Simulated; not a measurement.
# Neighbours in Sc₂C, shell by shell

Sc₂C in the trigonal space group P3̄m1; a = 3.324 Å and c = 5.663 Å. The picture shows the structure after relaxing cell and atoms with r²SCAN.

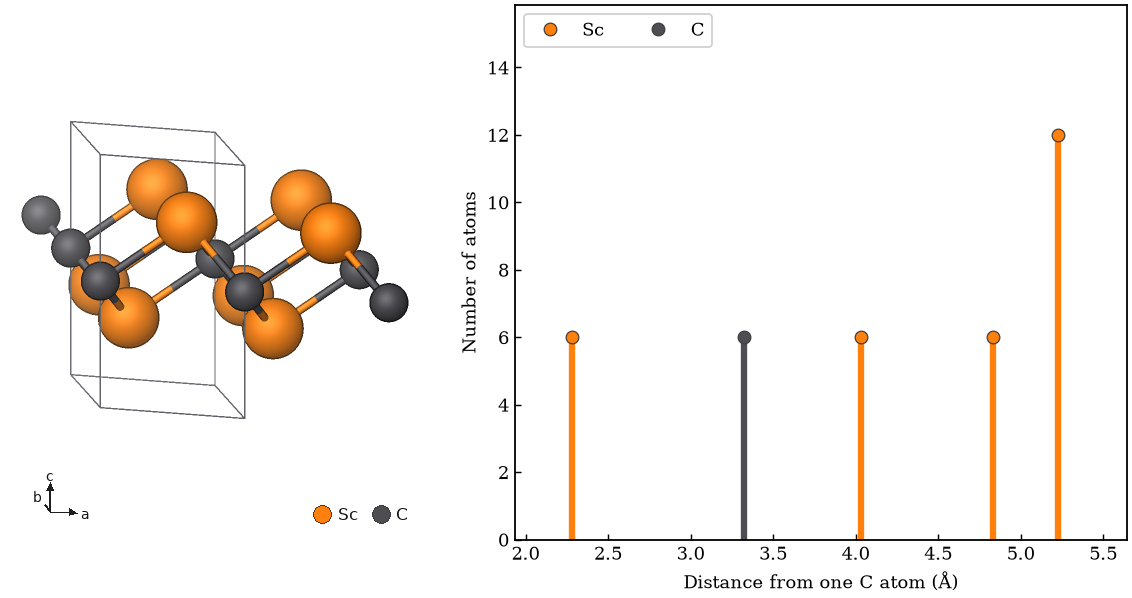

Counting outward from one C, the atoms come in shells: 6 Sc at 2.28 Å, 6 C at 3.32 Å, 6 Sc at 4.03 Å and 6 Sc at 4.83 Å. A pair distribution function has its peaks at these distances, each broadened by the atoms' motion. The nearest other C atoms lie 3.32 Å away, 1.46 times as far as the first shell.

| distance (Å) | element | atoms |
| --- | --- | --- |
| 2.280 | Sc | 6 |
| 3.324 | C | 6 |
| 4.031 | Sc | 6 |
| 4.830 | Sc | 6 |
| 5.225 | Sc | 12 |

The structure is taken as given: this run doesn't tell whether it is the form that the compound takes at room conditions.

Cost of the run (cell relaxation, r2SCAN, Sc2C, 3 atoms, k-mesh 13×13×7, cutoff 500 eV): 15 s of wall time on 4 threads of Arm Neoverse V2, shared host.
